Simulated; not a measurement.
# Na vacancy in NaGaSi₂O₆: how the atoms around it move

A Na vacancy in NaGaSi₂O₆, a crystal with space group C2/c: neutral, in a supercell of 39 atoms whose total spin moment was set to 1 μB. The atoms were relaxed with PBEsol.

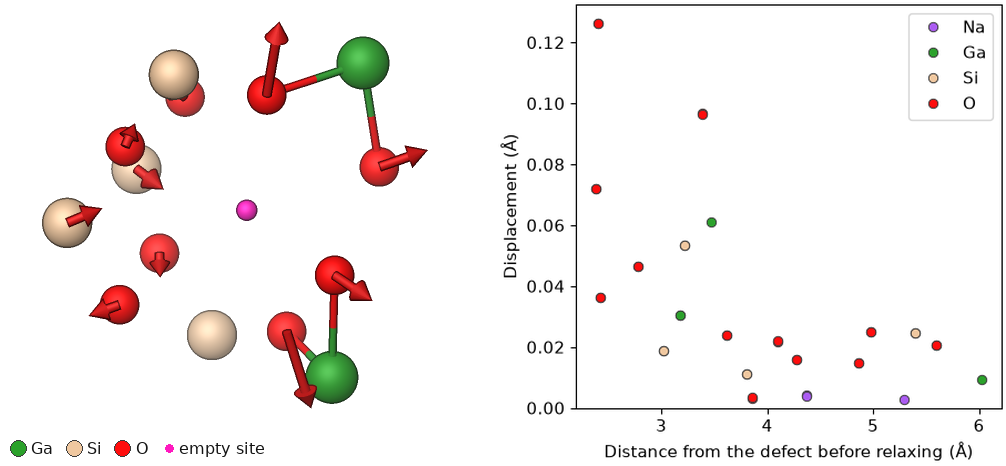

Left: the surroundings of the defect before relaxing, with arrows 12 times as long as the displacements. Right: how far each atom moves.

The nearest neighbours of the empty site are six O. Their distance from it grows from 2.40 to 2.47 Å on average. The largest displacement is 0.13 Å; beyond 3.2 Å, half the shortest distance between a defect and its periodic image, no atom moves by more than 0.10 Å.

The run (relaxation of atoms, PBEsol, spin-polarised, Na3Ga4Si8O24, 39 atoms, k-mesh 1×1×1, cutoff 420 eV) took 40 s on 4 threads of Arm Neoverse V1, shared host.
